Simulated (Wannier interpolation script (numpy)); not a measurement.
# Spin Hall conductivity of W by two programs

Tungsten (W), cubic, space group Im3̄m (No. 229), a = 3.165 Å. The same cell went through two programs with PBE and spin–orbit coupling: the unnamed code with PAW potentials and a cutoff of 420 eV, Quantum ESPRESSO with norm-conserving potentials and 857 eV. Both sets of Wannier functions (6 × 6 × 6 k-points) were summed by one script, so the plot compares the states and their Wannier functions, not the sum. Here σ^z_xy means spin along z carried along x by a field along y, in units of (ħ/e) S/cm; papers that use ħ/2e print twice the number.

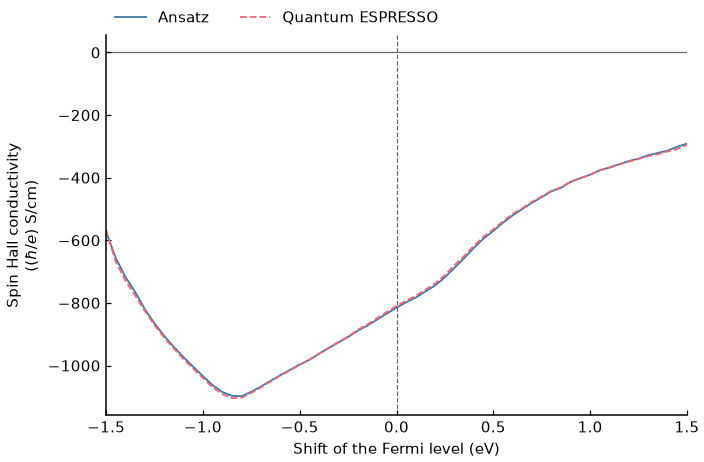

At the Fermi level the spin Hall conductivity σ^z_xy is −815 with the unnamed code and −810 (ħ/e) S/cm with Quantum ESPRESSO. Over the range shown the curves lie at most 12 (ħ/e) S/cm apart, at −1.45 eV, or 1 % of the largest value. The sum holds the intrinsic contribution only, without scattering.

Unless a measurement is named, the values are calculated.

Wall times in the study that this comes from, which may hold more runs than are used here (PBE, spin-orbit, W, 1 atom), on shared hosts:

| program | run | k-mesh | cutoff | hardware | wall time |
| --- | --- | --- | --- | --- | --- |
| Wannier interpolation script | sums over meshes up to 138×138×138 | 6×6×6 | 420 eV | 2 threads of Arm Neoverse V2 | 53 s |
| Quantum ESPRESSO's pw.x | SCF | 9×9×9 | 857.2 eV | 2 MPI ranks of Arm Neoverse V2 | 16 s |
| Quantum ESPRESSO's pw.x | states at fixed density | 6×6×6 | 857.2 eV | 2 MPI ranks of Arm Neoverse V2 | 2.4 min |
| Wannier interpolation script | sums over meshes up to 138×138×138 | 6×6×6 | 857.2 eV | 2 threads of Arm Neoverse V2 | 48 s |

Each time is that of one step. Some steps read the files of earlier runs, which need not all be listed here.
